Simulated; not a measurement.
# Sb: field-gradient calculation

Sb (R-3m, 2 atoms in the cell), computed with DFT, PBEsol, PAW with the program's default frozen-core files, scalar-relativistic, no spin polarisation.

The structure derives from an entry of the Crystallography Open Database. It belongs to a series of runs on one base structure; here: zz strain of +3 %, PAW files.

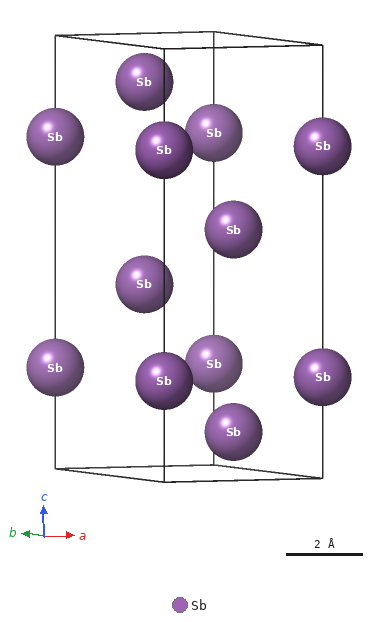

The structure (spheres-only view of the cell 3 times as large as that of the calculation, set on its symmetry axes, seen at an oblique angle).

**Input**
```yaml
crystal:
  lattice:
    - [2.150600332, 1.2416496806, 3.85632]
    - [-2.150600332, 1.2416496806, 3.85632]
    - [0.0, -2.4832993611, 3.85632]
  atoms:
    - { symbol: Sb, position: [0.23364, 0.23364, 0.23364] }
    - { symbol: Sb, position: [0.76636, 0.76636, 0.76636] }
kpoints:
  mp_grid: { grid: [9, 9, 9] }
scf:
  occupations: { method: fermi_dirac, width: 0.05 }
hamiltonian:
  xc: pbesol
  pseudopotentials: { kind: paw }
output:
  forces: true
  stress: true
  eigenvalues: true
  efg: { contact_densities: true }
```

Run on 1 thread of Intel Xeon (Sapphire Rapids), 64 GiB of memory available, shared host.

Launch command:
```bash
dft run input.yaml --threads 1 --pin off --max-ram 3072MiB --backend cpu --events-out ev --progress --plain --runs-dir out
```

**What the program printed**
```
Sb: output.efg is read without spin–orbit coupling, which moves field gradients at and beside such atoms by some per cent and up to a factor of two; PAW files take it under magnetization.noncollinear and magnetization.spin_orbit
Engine: dft, x86_64-unknown-linux-gnu
Pseudopotentials: kind: paw
Pseudopotential: Sb, paw, valence charge 15, recommended cutoff 420 eV (normal), Sb.paw
Functional definition: PBEsol
  exchange = pbesol_x
  correlation = pbesol_c
Crystal: 2 atoms, lattice volume = 61.785 Å³
Basis set: ecut = 420 eV, 1213 PW (Γ), exchange–correlation on 64×64×64 points (8 copies of the dense FFT grid, shifted against one another)
Bands: 19, of which v1, the nominal top of the filled ones, is band 15 counted from 1 (14 counted from 0)
Symmetry: 12 space group operations
Space group: R-3m (ITA 166), of the structure as read, at distance tolerance 4.0e-5 Å
k-points: 85 of 729
Non-local potential: Sb, projectors of the file, l = 0: 2, l = 1: 2, l = 2: 2, l = 3: 2
PAW form: soft (Blöchl's): semilocal exchange-correlation on the pseudo side does not see the compensation charge
PAW frozen core: Sb, regenerated for the run's functional, and the local potential with it (the file was generated under x = pbe(κ = 0.804, μ = 0.2195149727645171), c = pbe(β = 0.06672455060314922))
PAW one-centre angular grid: Sb, 590 points (default); XC on 64 Gauss nodes
Initial density: superposition of atomic densities (neutral atoms: chi_scale 0, normalization atom), corrected by the library's trained network
Initial wavefunctions: pseudopotential atomic-orbital guess
Functional: x = pbesol(κ = 0.804, μ = 0.12345679012345678), c = pbesol(β = 0.046)
SCF iter   1: F=—  HF=-12816.165242 eV  |F-HF|=—  |Δ(HF+E_count)|=         —  Δρ=2.66e-3  dr2=2.86e-3  ethr=1.77e-3  ⟨swp⟩=6.3  Hψ=8478  notcnv=0
preconditioner: auto → Kerker (q_TF=auto, 2.419 Å⁻¹)  [metal: Δε(μ)=0.049 eV  Ē_g=8.536 eV  σ=0.050 eV  W_gap=0.24  n_scr=14 (ndim 8)  ℏωp=14.9 eV  f_vac=0.003  D(μ)=0.28/eV (n_scr^D=0)]
SCF iter   2: F=—  HF=-12816.162699 eV  |F-HF|=—  |Δ(HF+E_count)|=   2.54e-3  Δρ=1.53e-3  dr2=9.18e-4  ethr=9.53e-6  ⟨swp⟩=2.3  Hψ=3010  notcnv=0
SCF iter   3: F=—  HF=-12816.162491 eV  |F-HF|=—  |Δ(HF+E_count)|=   2.08e-4  Δρ=3.19e-4  dr2=4.74e-5  ethr=3.06e-6  ⟨swp⟩=2.0  Hψ=2891  notcnv=0
SCF iter   4: F=—  HF=-12816.162473 eV  |F-HF|=—  |Δ(HF+E_count)|=   1.82e-5  Δρ=1.25e-4  dr2=1.32e-5  ethr=1.58e-7  ⟨swp⟩=2.0  Hψ=2895  notcnv=0
SCF iter   5: F=—  HF=-12816.162473 eV  |F-HF|=—  |Δ(HF+E_count)|=   3.84e-8  Δρ=5.47e-5  dr2=2.85e-6  ethr=4.41e-8  ⟨swp⟩=1.0  Hψ=1615  notcnv=0
SCF iter   6: F=—  HF=-12816.162473 eV  |F-HF|=—  |Δ(HF+E_count)|=  9.75e-10  Δρ=2.08e-5  dr2=3.69e-7  ethr=9.50e-9  ⟨swp⟩=2.4  Hψ=1935  notcnv=0
SCF iter   7: F=-12816.162473 eV  HF=-12816.162473 eV  |F-HF|=2.15e-8  |Δ(HF+E_count)|=   4.74e-8  Δρ=7.11e-6  dr2=3.08e-8  ethr=3.33e-10  ⟨swp⟩=6.0  Hψ=7077  notcnv=0
SCF 1 converged in 7 iterations: F = -12816.162473 eV  dr2 = 3.08e-8
  greatest PAW one-centre occupation: 0.996 electrons in one spin orbital (limit 2), on the Sb atom at site 1 (counted from 0), in its partial waves of l = 2
SCF converged after 7 iterations
Free energy (F): -12816.162473 eV
Harris-Foulkes:  -12816.162473 eV  (|F-HF|=2.15e-8)
Internal energy: -12816.160170 eV  (E = F + TS)
E sigma→0 (E₀):  -12816.161321 eV
Entropy (-TS):   -0.002303 eV (-1.151 meV/atom)
Fermi energy:    9.581180 eV
--- Per-component energies (eV) ---
  E_band       = -350.323505
  E_kinetic    = 414.253593
  E_local      = -3233.744759  (includes V_loc(G=0)·N_el)
  E_nonlocal   = 727.918409
  E_hartree    = 1460.834567
  E_xc         = -274.758107
  E_vxc        = -192.939012  (∫ρ·V_xc dr)
  E_paw        = -8998.934745  (= ΣΔE_a)
  E_vpaw       = -987.489658  (= ΣTr[D̂ρ^β])
  E_aug_tail   = -0.000004  (compensation charges beyond the density's cutoff)
  E_ewald      = -2912.392838
  E_core_change = 0.663714  (= ΣΔE_core)
  E_smearing   = -0.002303  (= −TS)
  E_closure    = -0.000000  (closes the sum)
  Σ components = -12816.162473   (vs F -12816.162473, Δ=0.00e0)
--- Forces (eV/Å), atoms counted from 1 ---
  atom   1  Sb     0.00000000    -0.00000000    -0.05249911
  atom   2  Sb    -0.00000000     0.00000000     0.05249911
  max |Σ_I F_I| component: 6.94e-18 eV/Å
--- Stress (GPa, compression-positive) ---
       -0.611104      -0.000000      -0.000000
       -0.000000      -0.611104      -0.000000
       -0.000000      -0.000000      -1.918883
  P = ⅓ Tr σ = -1.0470 GPa (-10.470 kbar)
--- PAW observables at the nuclei: V_zz in 10²¹ V/m², potentials from the cell's mean, atoms counted from 1 ---
  atom   1  Sb V_zz =    -3.655035   η = 0.0000   by run symmetry: allowed
            electrostatic potential = -8409.176861 V   contact ρ = 1348194.710870 e/Å³
  atom   2  Sb V_zz =    -3.655035   η = 0.0000   by run symmetry: allowed
            electrostatic potential = -8409.176861 V   contact ρ = 1348194.710870 e/Å³
--- Band table (eV; the first three rows and the last of 85) ---
  k-point 0: bands = ["-19.7363", "-19.7363", "-19.6519", "-19.6519", "-19.6325", "-19.5468", "-19.5468", "-19.5410", "-19.4705", "-19.4705", "-2.9745", "4.5903", "7.3942", "7.9628", "7.9628", "11.6673", "12.2402", "12.2402", "14.7950"]
  k-point 1: bands = ["-19.7317", "-19.7295", "-19.6499", "-19.6482", "-19.6297", "-19.5498", "-19.5488", "-19.5437", "-19.4774", "-19.4752", "-2.8394", "4.0835", "7.4698", "7.9205", "8.0487", "11.6289", "11.8570", "11.9328", "14.2675"]
  k-point 2: bands = ["-19.7193", "-19.7101", "-19.6447", "-19.6376", "-19.6212", "-19.5583", "-19.5568", "-19.5495", "-19.4966", "-19.4882", "-2.4377", "2.9429", "7.4972", "7.8327", "8.3446", "10.9872", "11.1531", "11.2396", "14.3461"]
  k-point 84: bands = ["-19.6934", "-19.6920", "-19.6361", "-19.6342", "-19.6148", "-19.5602", "-19.5593", "-19.5565", "-19.5184", "-19.5166", "-1.4517", "0.7215", "6.9598", "8.0094", "8.9882", "10.4156", "10.5803", "12.0904", "15.8892"]
```

**Results in brief**

| quantity | value |
| --- | --- |
| outcome | converged |
| space group (tolerance 0.01 Å) | R-3m (166) |
| electrons treated | 30 |
| free energy | −12816.1625 eV |
| Fermi energy | 9.581 eV |
| pressure | −1.05 GPa |
| field gradient V_zz (10²¹ V/m²) | Sb −3.66, Sb −3.66 |
| largest force (length of the vector) | 0.052 eV/Å |
| wall time | 4.3 s |
| peak memory | 0.45 GiB |

**Notes**

The program warns: the field gradients leave out spin–orbit coupling.
